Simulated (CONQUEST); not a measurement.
## Re: density-of-states run

System: Re (Fm-3m, 2 atoms in the cell).
Method: Kohn-Sham DFT of a periodic cell, PW91, PseudoDojo NC PBE, no spin polarisation (CONQUEST 1.3).

The structure derives from an entry of the Crystallography Open Database.

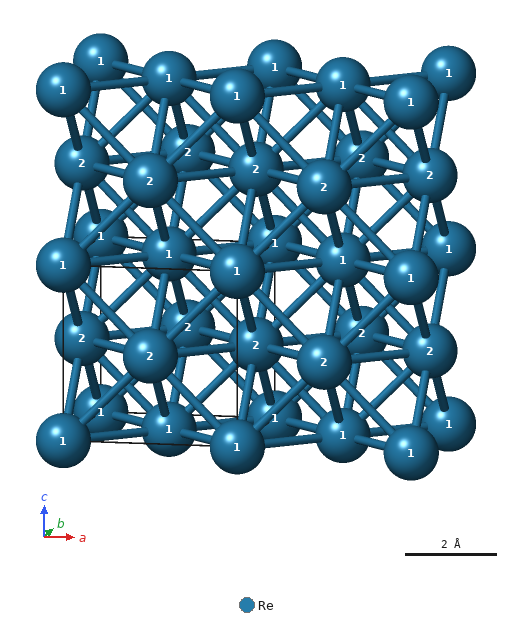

*The input geometry (ball-and-stick view of the cell 2 times as large as that of the calculation, set on its symmetry axes, repeated 2 × 1 × 2, seen slightly off an axis; atoms are numbered from 1 in the order of the input).*

Near neighbours in the crystal (not all of them lie inside the picture): Re has 12 Re at 2.79 Å.

### Input
```
IO.Title Re
IO.Coordinates coords.dat
IO.FractionalAtomicCoords F
IO.Iprint 2
IO.Iprint_init 1
General.NumberOfSpecies 1
General.PseudopotentialType hamann
General.FunctionalType -109134
General.DifferentFunctional T
AtomMove.TypeOfRun static
AtomMove.FullStress T
Grid.GridCutoff 80
DM.SolutionMethod diagon
Diag.MPMesh T
Diag.GammaCentred T
Diag.MPMeshX 8
Diag.MPMeshY 8
Diag.MPMeshZ 6
Diag.kT 0.00734986
minE.SCTolerance 1e-6
Diag.SmearingType 1
Diag.MPOrder 1
SC.MaxIters 100
IO.AtomChargeOutput T
IO.writeDOS T
IO.write_proj_DOS T
IO.DumpChargeDensity T
IO.DumpTotPot T
%block ChemicalSpeciesLabel
1 186.210 Re
%endblock
```

Hardware: 1 thread of Intel Xeon @ 2.50GHz (Skylake/Cascade Lake), 16 GiB of memory available, shared host.

Launched with:
```bash
Conquest, then PostProcessCQ with the Process lines added to Conquest_input
```

### What the program printed
```
Simulation cell dimensions:     5.2781 a0 x     5.2781 a0 x     7.4644 a0

      Atomic coordinates (a0)
         Atom         X         Y         Z  Species
            1    0.0000    0.0000    0.0000        1
            2    2.6391    2.6391    3.7322        1

         Monkhorst-Pack mesh:   8 x   8 x   6 gamma-centred
        This calculation includes non-local pseudopotentials,
         with a maximum core radius of      7.58451576

    Job title: Re
    Job to be run: static calculation

    Ground state search:
      Support functions represented with PAO basis
      1:1 PAO to SF mapping
      Non-spin-polarised electrons
      Solving for the K matrix using diagonalisation
      Using order  1 Methfessel-Paxton smearing

    Integration grid size:     24 x   24 x   32

    Integration grid spacing:  0.220 a0 x 0.220 a0 x 0.233 a0

    Number of species:  1
    --------------------------------------------------------
    |   #  mass (au)  Charge (e)  SF Rad (a0)  NSF  Label  |
    --------------------------------------------------------
    |   1    186.210      15.000        7.931   19  Re     |
    --------------------------------------------------------
          SCF tolerance:                 0.00000100
          SCF iterations:               100

    LibXC version:  6. 2. 2
    Using the GGA functional Perdew & Wang 91
    Using the GGA functional Perdew & Wang 91

           radial cut-off to be used is taken to be max PAO cut-off radius for this species:    7.584516

           greatest ang. mom. for making density from PAOs:  2
    Minimum blocs/proc is      288. Maximum blocs/proc is      288
    set_atom_dens: In set_atomic_density, electrons :      30.000000000000
 matrix_size & matrix_size_padH =           38          38

    Screened ion int: energy:    -125.898259962741 Ha

    new_SC_potl: Starting.  Tolerance:  0.10000E-05

    PulayMixSC: Starting Pulay mixing, A_up =  0.500 A_dn =  0.500
    PulayMixSC: Spin non-polarised calculation.
          Harris-Foulkes Energy            :      -173.698489039605647 Ha
          GroundState Energy (kT --> 0)    :      -173.698606680155166 Ha
          Free Energy (E-TS)               :      -173.698665500429911 Ha
          DFT Total Energy                 :      -173.673699227176400 Ha
          Total number of electrons        :        30.000000000000512
    PulayMixSC: Pulay iteration     1 residual:              0.29198E-02
          Harris-Foulkes Energy            :      -173.684413876343342 Ha
          GroundState Energy (kT --> 0)    :      -173.684539326510958 Ha
          Free Energy (E-TS)               :      -173.684602051594766 Ha
          DFT Total Energy                 :      -173.683880046995711 Ha
          Total number of electrons        :        30.000016519217766
    PulayMixSC: Pulay iteration     2 residual:              0.75367E-03
          Harris-Foulkes Energy            :      -173.684092013032284 Ha
          GroundState Energy (kT --> 0)    :      -173.684216732876706 Ha
          Free Energy (E-TS)               :      -173.684279092798903 Ha
          DFT Total Energy                 :      -173.684084259219617 Ha
          Total number of electrons        :        30.000028949959038
    PulayMixSC: Pulay iteration     3 residual:              0.23271E-03
          Harris-Foulkes Energy            :      -173.684082957902405 Ha
          GroundState Energy (kT --> 0)    :      -173.684209919218489 Ha
          Free Energy (E-TS)               :      -173.684273399876503 Ha
          DFT Total Energy                 :      -173.684082982547409 Ha
          Total number of electrons        :        30.000034226163383
    PulayMixSC: Pulay iteration     4 residual:              0.73014E-05
          Harris-Foulkes Energy            :      -173.684082215643286 Ha
          GroundState Energy (kT --> 0)    :      -173.684209197592367 Ha
          Free Energy (E-TS)               :      -173.684272688566921 Ha
          DFT Total Energy                 :      -173.684082215102023 Ha
          Total number of electrons        :        30.000035122638533
    PulayMixSC: Pulay iteration     5 residual:              0.22404E-05
          Harris-Foulkes Energy            :      -173.684082537268893 Ha
          GroundState Energy (kT --> 0)    :      -173.684209497892112 Ha
          Free Energy (E-TS)               :      -173.684272978203694 Ha
          DFT Total Energy                 :      -173.684082537253317 Ha
          Total number of electrons        :        30.000033267181667
    PulayMixSC: Pulay iteration     6 residual:              0.91302E-07
    PulayMixSC: Reached SCF tolerance of  0.91302E-07 after      6 iterations
      | Number of electrons      =        30.000033
      |* band energy as 2Tr[K.H] =       -39.438776015148953 Ha
      |  screened ion-ion energy =      -125.898259962740752 Ha
      |  Ha correction           =         0.935861897883193 Ha
      |  XC correction           =        -9.282908401306678 Ha
      | GS Energy with kT -> 0   =      -173.684209497892112 Ha
      | Free Energy as E-TS      =      -173.684272978203694 Ha
      |* Harris-Foulkes energy   =      -173.684082537268893 Ha
      |* DFT total energy        =      -173.684082537253317 Ha
      |  estimated accuracy      =        -0.000000000015575 Ha
    get_E_and_F: Change in energy during last step of electronic optimisation: -0.32163E-06

    BIBLIOGRAPHY: Please consider citing the following references in the conquest.bib file

    CONQUEST:         Bowler2002pt, Miyazaki2004, Nakata2020
    Basis:            Bowler2019
    DM:               Bowler:2006xr
    Pseudopotentials: Hamann2013, Bowler2019
    XC references from LibXC:
      J. P. Perdew. In P. Ziesche and H. Eschrig, editors, Proceedings of the 75. WE-Heraeus-Seminar and 21st Annual Internati
      J. P. Perdew, J. A. Chevary, S. H. Vosko, K. A. Jackson, M. R. Pederson, D. J. Singh, and C. Fiolhais.,  Phys. Rev. B 46
      J. P. Perdew. In P. Ziesche and H. Eschrig, editors, Proceedings of the 75. WE-Heraeus-Seminar and 21st Annual Internati
      J. P. Perdew, J. A. Chevary, S. H. Vosko, K. A. Jackson, M. R. Pederson, D. J. Singh, and C. Fiolhais.,  Phys. Rev. B 46

    Warnings written to file Conquest_warnings; please check
```

### File coords.dat
```
    5.2781407220     0.0000000000     0.0000000000
    0.0000000000     5.2781407220     0.0000000000
    0.0000000000     0.0000000000     7.4644181923
2
  0.0000000000   0.0000000000   0.0000000000 1 T T T
  2.6390703610   2.6390703610   3.7322090961 1 T T T
```

### File PostProcessCQ.log
```
CONQUEST charge density conversion and STM image simulation

D. R. Bowler (UCL) and A. Nakata (NIMS)

  Creating projected density of states (pDOS); also generating DOS

  Calculating density of states (DOS)
    Reading k-points from eigenvalues file, not setting from input file
    Fermi level:     -0.24908 Ha   (=    -6.778 eV)
  Reading bands between   -0.100E+13Ha and    0.100E+13Ha
  Bands     1 to    38 were written out by CONQUEST
  DOS lower limit set by user:     -0.69910 Ha
  DOS upper limit set by user:      0.10090 Ha
  Sigma set by user:     0.002000 Ha
  Dividing DOS into   301 bins of width     0.002720 Ha
 iDOS_low is    8.0000000048000484
  DOS between      -0.707 Ha and Ef integrates to       14.000 electrons
  DOS between      -0.707 Ha and       0.109 Ha integrates to       24.874 electrons

  Calculating projected density of states (DOS)
    Resolving in l
    Producing pDOS for all atoms in cell
  Opening block file: hilbert_make_blk.dat
  Original run on        1 processors
  Results of integrating pDOS between      -0.707 and       0.109 Ha (electrons per atom).
       Atom       Total        l=0        l=1        l=2
          1       7.000      0.606      0.606      5.788
          2       7.000      0.606      0.606      5.788
  Integrated pDOS:      14.000 electrons
```

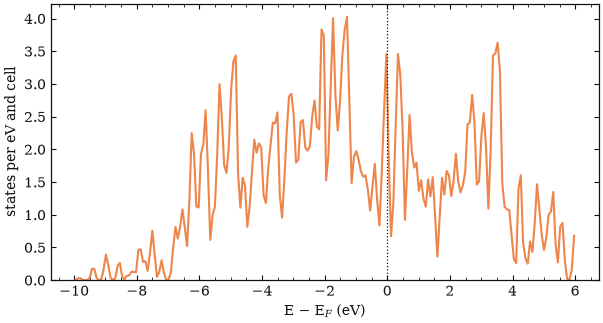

*Density of states from the levels on the mesh of the run, whose fine structure reflects that mesh, with energies from the Fermi level of the run.*

At the top of the window the curve may fall because the computed bands end.

### Results in brief

| quantity | value |
| --- | --- |
| outcome | converged |
| space group (tolerance 0.01 Å) | Fm-3m (225) |
| electrons treated | 30 |
| free energy | −4726.1898 eV |
| Fermi energy of the self-consistent step | −6.778 eV |
| gap on the k-point mesh | none (metallic) |
| wall time | 1.8 min |
| peak memory | 0.28 GiB |

### Remarks

Further notes kept with the run: read_and_write: Functional in input file differs to pseudopotential but proceeding: -109134 101. Points of doubt noted for this run: potential of other functional. Spin–orbit coupling is left out, which matters for Re.
